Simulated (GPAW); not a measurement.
# Energy loss in BP at growing momentum

BP (space group F4̄3m, No. 216); a = 4.538 Å. GPAW computed the loss function with PBE in the random-phase approximation, with local fields, on 13 × 13 × 13 k-points and with Lorentzian lines of 0.30 eV full width. Each curve belongs to one momentum that the fast electron hands over, and is widened by a Gaussian of 0.8 eV, much as a spectrometer would do.

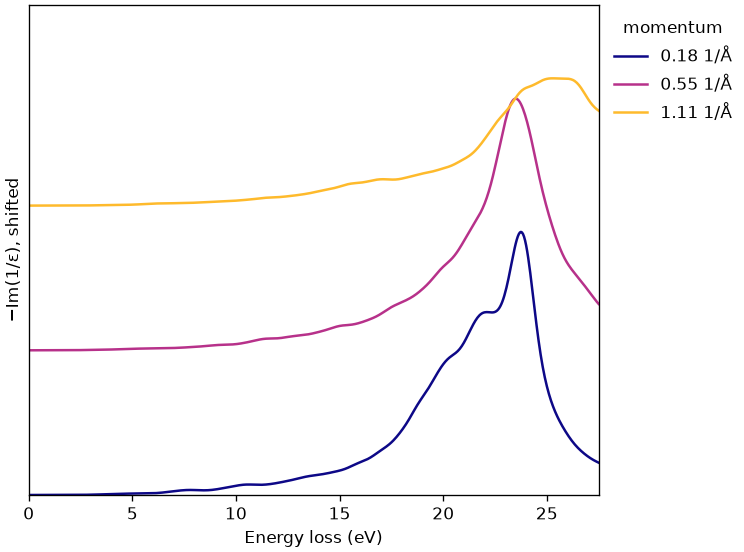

| momentum (1/Å) | highest point (eV) | its height |
| --- | --- | --- |
| 0.18 | 23.8 | 4.67 |
| 0.55 | 23.5 | 4.47 |
| 1.11 | 25.3 | 2.26 |

The highest point moves up with momentum, from 23.8 to 25.3 eV. Such a step can come from weight that passes from one maximum to another, rather than from one excitation that shifts. The momentum points along a body diagonal of the cube.

Small ripples in the curves can come from the mesh.

Measured cost of this study's runs, whether or not they are used above (GPAW, PBE, BP, 2 atoms, cutoff 500 eV), all on 1 thread of Arm Neoverse V2, shared host:

| run | k-mesh | local-field cutoff | wall time |
| --- | --- | --- | --- |
| SCF | 8×8×8 | – | 3.7 s |
| states at fixed density | 13×13×13 | – | 22 s |
| loss spectrum | 13×13×13 | 60 eV | 15 s |

Each time is that of one step. Some steps read the files of earlier runs, which need not all be listed here.
